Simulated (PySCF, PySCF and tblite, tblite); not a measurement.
# C₃H₄O₂: conformers and averaged spectra, part 2 of 3

PySCF and tblite. Atoms count from 0. The steps go on from the part before.

### Step 9. Couplings, conformer 1: B3LYP/pcJ-1

The job: settings as JSON, then the geometry in Å.

```
{"job": {"xc": "B3LYP", "basis": "pcJ-1", "kind": "j"}, "charge": 0, "multiplicity": 1}
C     -1.730720    -0.175944    -0.676898
C     -0.559335     0.094356    -0.111837
O      0.551152    -0.646853    -0.431411
C      1.723467    -0.324804     0.142525
O      1.902164     0.564436     0.918533
H     -2.605619     0.418773    -0.413179
H     -1.837798    -0.984102    -1.403665
H     -0.380383     0.886875     0.618484
H      2.500160    -1.024006    -0.226918
```

The log of the run:

```text
coarse grid: 7912 points
cycle   1  E = -266.9423202130  dE =  8.011e-01  |g| = 9.287e-01  |ddm| = 2.511e+00
cycle   2  E = -266.4790392884  dE =  4.633e-01  |g| = 1.821e+00  |ddm| = 1.559e+00
cycle   3  E = -267.0792864605  dE = -6.002e-01  |g| = 3.238e-01  |ddm| = 1.195e+00
cycle   4  E = -267.0970163673  dE = -1.773e-02  |g| = 1.081e-01  |ddm| = 2.402e-01
cycle   5  E = -267.0988251859  dE = -1.809e-03  |g| = 2.198e-02  |ddm| = 5.522e-02
cycle   6  E = -267.0989234633  dE = -9.828e-05  |g| = 6.754e-03  |ddm| = 1.630e-02
cycle   7  E = -267.0989320892  dE = -8.626e-06  |g| = 2.901e-03  |ddm| = 5.761e-03
final grid: 77528 points
cycle   8  E = -267.1588674966  dE = -1.205e-04  |g| = 8.790e-03  |ddm| = 1.568e-02
cycle   9  E = -267.1588348250  dE =  3.267e-05  |g| = 1.499e-02  |ddm| = 1.382e-02
cycle  10  E = -267.1588816318  dE = -4.681e-05  |g| = 1.512e-03  |ddm| = 9.605e-03
cycle  11  E = -267.1588819296  dE = -2.978e-07  |g| = 9.063e-04  |ddm| = 1.214e-03
cycle  12  E = -267.1588820572  dE = -1.276e-07  |g| = 3.007e-04  |ddm| = 5.834e-04
cycle  13  E = -267.1588820768  dE = -1.959e-08  |g| = 3.711e-05  |ddm| = 2.078e-04
cycle  14  E = -267.1588820771  dE = -2.386e-10  |g| = 1.288e-05  |ddm| = 2.882e-05
converged SCF energy = -267.1588820771

Indirect spin-spin couplings (Hz)
  i      j    bonds     total        FC       PSO       DSO        SD
  0 C    1 C    1     96.422   101.021    -9.256     0.176     4.481
  0 C    2 O    2    -11.558   -11.746     0.895     0.021    -0.728
  0 C    3 C    3      5.191     4.370     0.545    -0.112     0.389
  0 C    4 O    4     -0.713    -0.170    -0.071     0.047    -0.519
  0 C    5 H    1    175.449   173.915     0.615     0.543     0.377
  0 C    6 H    1    170.015   168.495     0.551     0.581     0.387
  0 C    7 H    2      9.834    11.022    -0.642    -0.561     0.014
  1 C    2 O    1     23.250    20.472     3.161    -0.132    -0.253
  1 C    3 C    2     -2.606    -2.334    -0.130    -0.046    -0.095
  1 C    4 O    3     -2.649    -3.207     0.255     0.004     0.299
  1 C    5 H    2      9.029    10.821    -1.296    -0.403    -0.092
  1 C    6 H    2     -7.716    -5.896    -1.286    -0.453    -0.081
  1 C    7 H    1    198.764   197.493    -0.260     1.017     0.514
  1 C    8 H    3      5.272     5.332     0.516    -0.649     0.073
  2 O    3 C    1     39.675    32.887     6.814    -0.149     0.122
  2 O    4 O    2     -7.514     0.084    -8.589    -0.037     1.028
  2 O    5 H    3    -11.967   -12.089    -0.067     0.282    -0.093
  2 O    6 H    3     -3.487    -3.826     0.324    -0.043     0.059
  2 O    7 H    2     -1.657    -1.800    -0.146     0.174     0.114
  2 O    8 H    2    -45.800   -46.659     0.712     0.092     0.054
  3 C    4 O    1     27.252    16.545    13.629    -0.074    -2.848
  3 C    5 H    4      0.640     0.631     0.386    -0.380     0.002
  3 C    6 H    4     -0.482    -0.582     0.384    -0.337     0.054
  3 C    7 H    3      4.268     4.800    -0.481     0.020    -0.071
  3 C    8 H    1    241.730   240.820    -0.744     1.198     0.456
  4 O    7 H    4      0.495     0.175     0.415    -0.199     0.104
  4 O    8 H    2     -9.391   -10.472     1.046     0.443    -0.407
  5 H    6 H    2     -0.671    -1.031     3.881    -3.630     0.109
  5 H    7 H    3      7.546     7.963     0.316    -0.643    -0.089
  5 H    8 H    5      1.764     1.822     1.415    -1.515     0.042
  6 H    7 H    3     15.790    15.961     2.754    -3.198     0.274
  6 H    8 H    5      0.894     1.001     0.880    -0.965    -0.022
  7 H    8 H    4     -1.121    -0.914     2.091    -2.314     0.016
```

Wall time 21 s (1 thread of Arm Neoverse V2, shared host); peak memory 0.72 GiB.

This run: HOMO -7.35 eV, LUMO -0.93 eV; dipole 1.59 D.

### Step 10. Couplings, conformer 2: B3LYP/pcJ-1

The job: settings as JSON, then the geometry in Å.

```
{"job": {"xc": "B3LYP", "basis": "pcJ-1", "kind": "j"}, "charge": 0, "multiplicity": 1}
C     -1.352720     0.320093    -0.164611
C     -0.559815    -0.749819    -0.196006
O      0.742620    -0.875728     0.224241
C      1.449486     0.111011     0.795565
O      1.081057     1.222625     1.025935
H     -2.364963     0.202166    -0.557023
H     -1.039453     1.285567     0.225396
H     -0.889919    -1.712920    -0.592037
H      2.459899    -0.285462     1.026313
```

The log of the run:

```text
coarse grid: 7912 points
cycle   1  E = -266.9396200430  dE =  7.992e-01  |g| = 9.223e-01  |ddm| = 2.485e+00
cycle   2  E = -266.4547544913  dE =  4.849e-01  |g| = 1.839e+00  |ddm| = 1.606e+00
cycle   3  E = -267.0753448486  dE = -6.206e-01  |g| = 3.294e-01  |ddm| = 1.258e+00
cycle   4  E = -267.0934873158  dE = -1.814e-02  |g| = 1.090e-01  |ddm| = 2.474e-01
cycle   5  E = -267.0952525284  dE = -1.765e-03  |g| = 2.756e-02  |ddm| = 5.877e-02
cycle   6  E = -267.0953922424  dE = -1.397e-04  |g| = 1.086e-02  |ddm| = 2.124e-02
cycle   7  E = -267.0954198457  dE = -2.760e-05  |g| = 3.034e-03  |ddm| = 9.181e-03
cycle   8  E = -267.0954218608  dE = -2.015e-06  |g| = 5.996e-04  |ddm| = 2.222e-03
final grid: 77528 points
cycle   9  E = -267.1549973725  dE = -1.293e-04  |g| = 5.911e-03  |ddm| = 1.385e-02
cycle  10  E = -267.1549908553  dE =  6.517e-06  |g| = 8.102e-03  |ddm| = 6.966e-03
cycle  11  E = -267.1550025810  dE = -1.173e-05  |g| = 1.653e-03  |ddm| = 4.763e-03
cycle  12  E = -267.1550029232  dE = -3.422e-07  |g| = 8.698e-04  |ddm| = 1.278e-03
cycle  13  E = -267.1550030437  dE = -1.205e-07  |g| = 2.717e-04  |ddm| = 5.649e-04
cycle  14  E = -267.1550030581  dE = -1.439e-08  |g| = 3.624e-05  |ddm| = 1.874e-04
cycle  15  E = -267.1550030583  dE = -2.508e-10  |g| = 1.483e-05  |ddm| = 3.123e-05
converged SCF energy = -267.1550030583

Indirect spin-spin couplings (Hz)
  i      j    bonds     total        FC       PSO       DSO        SD
  0 C    1 C    1     87.435    92.227    -9.238     0.184     4.262
  0 C    2 O    2      4.141     2.602     2.043     0.040    -0.544
  0 C    3 C    3      1.865     1.898    -0.173    -0.029     0.168
  0 C    4 O    4     -4.466    -3.009    -0.726    -0.013    -0.718
  0 C    5 H    1    168.283   166.780     0.578     0.574     0.351
  0 C    6 H    1    181.362   180.025     0.197     0.663     0.476
  0 C    7 H    2      6.652     7.876    -0.708    -0.547     0.031
  1 C    2 O    1     28.363    25.783     2.874    -0.131    -0.162
  1 C    3 C    2     -5.143    -4.714    -0.289    -0.067    -0.073
  1 C    4 O    3     -0.184    -0.399    -0.066     0.019     0.262
  1 C    5 H    2      6.555     8.362    -1.350    -0.359    -0.097
  1 C    6 H    2     -6.623    -5.008    -1.162    -0.417    -0.036
  1 C    7 H    1    200.675   199.425    -0.080     0.929     0.402
  1 C    8 H    3      8.286     8.383     0.470    -0.645     0.077
  2 O    3 C    1     40.996    34.272     6.774    -0.152     0.102
  2 O    4 O    2     -7.064     0.177    -8.011    -0.036     0.806
  2 O    5 H    3     -3.943    -4.410     0.260     0.287    -0.080
  2 O    6 H    3     -2.143    -2.550     0.257     0.088     0.062
  2 O    7 H    2    -25.199   -25.484     0.052     0.079     0.154
  2 O    8 H    2    -46.905   -47.711     0.676     0.085     0.045
  3 C    4 O    1     27.564    16.579    13.885    -0.078    -2.823
  3 C    5 H    4     -0.848    -0.657     0.263    -0.420    -0.035
  3 C    6 H    4     -0.477    -0.144    -0.281    -0.014    -0.039
  3 C    7 H    3     10.103    10.188     0.508    -0.616     0.023
  3 C    8 H    1    239.926   239.004    -0.730     1.209     0.443
  4 O    5 H    5     -0.680    -0.691    -0.176     0.164     0.023
  4 O    6 H    5      0.524     0.044     0.759    -0.289     0.010
  4 O    8 H    2     -9.142   -10.314     1.158     0.431    -0.418
  5 H    6 H    2     -0.957    -1.340     3.739    -3.464     0.108
  5 H    7 H    3      9.267     9.636     0.160    -0.524    -0.005
  5 H    8 H    5      1.716     1.856     1.595    -1.771     0.036
  6 H    7 H    3     16.895    17.039     2.758    -3.182     0.281
  6 H    8 H    5      0.725     0.918     1.532    -1.723    -0.002
  7 H    8 H    4      1.456     1.540     1.867    -1.959     0.008
```

Run time: 22 s. Hardware: 1 thread of Arm Neoverse V2, shared host; peak memory 0.71 GiB.

In short: HOMO -7.38 eV, LUMO -0.93 eV; dipole 1.72 D.

### Step 11. Averages: properties at PBE0/pcSseg-2

The job: settings as JSON, then the geometry in Å.

```
{"job": {"study": "conf", "smiles": "C=COC=O", "search": {"seed": 2201, "n_embed": 90, "ff_keep": 18, "window": 3.0, "nmax": 8, "temps": [150, 200, 250, 298.15, 400], "t_ref": 298.15, "order": 0.0005, "geom": true}, "level": {"nmr": {"xc": "PBE0", "basis": "pcSseg-2"}, "sp": {"xc": "CAM-B3LYP", "basis": "def2-TZVP"}, "j": {"xc": "B3LYP", "basis": "pcJ-1", "top": 4}}, "kind": "conf"}, "charge": 0, "multiplicity": 1}
C     -1.730720    -0.175944    -0.676898
C     -0.559335     0.094356    -0.111837
O      0.551152    -0.646853    -0.431411
C      1.723467    -0.324804     0.142525
O      1.902164     0.564436     0.918533
H     -2.605619     0.418773    -0.413179
H     -1.837798    -0.984102    -1.403665
H     -0.380383     0.886875     0.618484
H      2.500160    -1.024006    -0.226918
```

The log of the run:

```text
conformer  sym    E(xTB)   E(DFT)   G(298.15 K)  weight  dipole/D
    1     Cs      0.000    0.000    0.000   0.9899    1.633
    2     Cs      1.008    2.710    2.715   0.0101    1.771

mean shielding (ppm) by class
class atoms           150 K      200 K      250 K   298.15 K      400 K
  0 C  0              78.96     78.952     78.926     78.878     78.707
  1 C  1             33.655      33.65     33.636     33.609     33.515
  2 O  2             64.535     64.548     64.589     64.666     64.939
  3 C  3              20.67     20.667     20.659     20.644      20.59
  4 O  4           -104.242    -104.27    -104.36   -104.525    -105.11
  5 H  5             26.429     26.429     26.428     26.427     26.422
  6 H  6             26.067     26.066     26.061     26.053     26.023
  7 H  7             23.194     23.196     23.201      23.21     23.242
  8 H  8             23.321      23.32      23.32     23.318     23.314
```

The search (ETKDG and KDG, MMFF94s, GFN2-xTB) embedded 90 structures, kept 2 distinct ones after the force field and 2 after xTB; 2 were carried on (window 3.0 kcal/mol at the search's own energies). Energies: CAM-B3LYP/def2-TZVP with D3(BJ).

Conformer by conformer (298 K):

| no. | group | mirror pair | ΔE xTB | ΔE DFT | ΔG | weight (%) | μ (D) | C0–C1–O2–C3 (°) | C1–O2–C3–O4 (°) | A, B, C (GHz) |
| --- | --- | --- | --- | --- | --- | --- | --- | --- | --- | --- |
| 1 | Cs | no | 0.00 | 0.00 | 0.00 | 99.0 | 1.63 | 179 | 0 | 20.95, 3.18, 2.76 |
| 2 | Cs | no | 1.01 | 2.71 | 2.71 | 1.0 | 1.77 | 2 | 0 | 10.69, 4.76, 3.29 |

Energies in kcal/mol. ΔG holds xTB vibrations and rotation, symmetry numbers and mirror pairs.

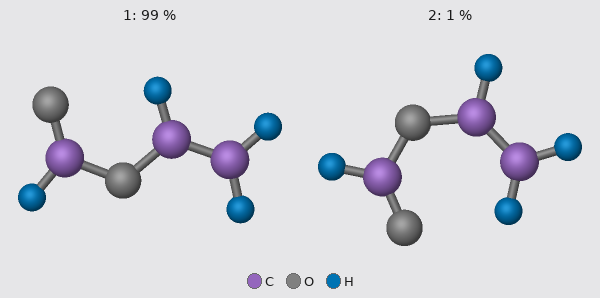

Conformers, most populated first.

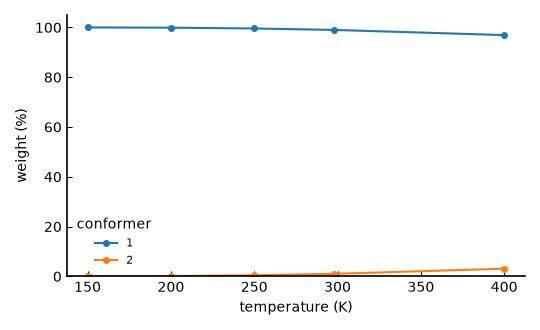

Weights against temperature.

How the weights hang on the way they are made:

| scheme | 1 | 2 | mean μ (D) |
| --- | --- | --- | --- |
| DFT free energy | 99 | 1 | 1.63 |
| DFT energy, symmetry counted | 99 | 1 | 1.63 |
| DFT energy alone | 99 | 1 | 1.63 |
| xTB energy, symmetry counted | 85 | 15 | 1.65 |
| xTB free energy | 85 | 15 | 1.65 |
| lowest conformer only | 100 | 0 | 1.63 |
| equal weights | 50 | 50 | 1.70 |

Shifts against references run at the same level (13C TMS 184.1, 1H TMS 31.25, 17O H2O 328.2 ppm of shielding), by class of atoms, at 298 K:

| atoms | environment | no. 1 | no. 2 | average | measured |
| --- | --- | --- | --- | --- | --- |
| C3 | ester carbonyl carbon | 163.5 | 166.1 | 163.5 | – |
| C1 | alkene carbon bearing oxygen | 150.5 | 155.0 | 150.5 | – |
| C0 | β carbon of an enol-ether or enamine type C=C | 105.2 | 113.4 | 105.2 | – |
| H7 | hydrogen on an alkene carbon bearing oxygen | 8.05 | 6.49 | 8.04 | 7.33 |
| H8 | hydrogen on an ester carbonyl carbon | 7.92 | 8.14 | 7.93 | – |
| H6 | hydrogen on a β carbon of an enol-ether or enamine type C=C | 5.18 | 6.63 | 5.19 | 4.96 |
| H5 | hydrogen on a β carbon of an enol-ether or enamine type C=C | 4.82 | 5.04 | 4.82 | 4.66 |
| O4 | ester carbonyl oxygen | 432.4 | 460.7 | 432.7 | – |
| O2 | ester alkoxy oxygen | 263.6 | 250.5 | 263.5 | – |

Measured: solution, not stated per compound (mostly CDCl3 or CCl4); Pretsch, Buehlmann, Badertscher, Structure Determination of Organic Compounds, 4th ed. (2009).

Couplings (Hz, B3LYP/pcJ-1; one pair named for each class), from conformers that hold 100 % of the weight:

| pair | bonds | no. 1 | no. 2 | average |
| --- | --- | --- | --- | --- |
| C3–H8 | 1 | 241.7 | 239.9 | 241.7 |
| C1–H7 | 1 | 198.8 | 200.7 | 198.8 |
| C0–H5 | 1 | 175.4 | 168.3 | 175.4 |
| C0–H6 | 1 | 170.0 | 181.4 | 170.1 |
| C0–C1 | 1 | 96.4 | 87.4 | 96.3 |
| O2–C3 | 1 | 39.7 | 41.0 | 39.7 |
| C3–O4 | 1 | 27.2 | 27.6 | 27.3 |
| C1–O2 | 1 | 23.2 | 28.4 | 23.3 |
| O2–H8 | 2 | -45.8 | -46.9 | -45.8 |
| C0–O2 | 2 | -11.6 | 4.1 | -11.4 |
| C0–H7 | 2 | 9.8 | 6.7 | 9.8 |
| O4–H8 | 2 | -9.4 | -9.1 | -9.4 |
| C1–H5 | 2 | 9.0 | 6.6 | 9.0 |
| C1–H6 | 2 | -7.7 | -6.6 | -7.7 |
| O2–O4 | 2 | -7.5 | -7.1 | -7.5 |
| O2–H7 | 2 | -1.7 | -25.2 | -1.9 |
| H6–H7 | 3 | 15.8 | 16.9 | 15.8 |
| O2–H5 | 3 | -12.0 | -3.9 | -11.9 |
| H5–H7 | 3 | 7.5 | 9.3 | 7.6 |
| C1–H8 | 3 | 5.3 | 8.3 | 5.3 |
| C3–H7 | 3 | 4.3 | 10.1 | 4.3 |
| O2–H6 | 3 | -3.5 | -2.1 | -3.5 |
| C1–O4 | 3 | -2.6 | -0.2 | -2.6 |
| H7–H8 | 4 | -1.1 | 1.5 | -1.1 |
| C0–O4 | 4 | -0.7 | -4.5 | -0.8 |
| C3–H5 | 4 | 0.6 | -0.8 | 0.6 |

Effective distances for nuclear Overhauser effects, ⟨r⁻⁶⟩^(−1/6) over all pairs of two classes (Å): H5···H6 1.88; H5···H7 2.50; H6···H7 3.12; H7···H8 3.56; H6···H8 4.49.

(Part 2 of 3 ends here.)
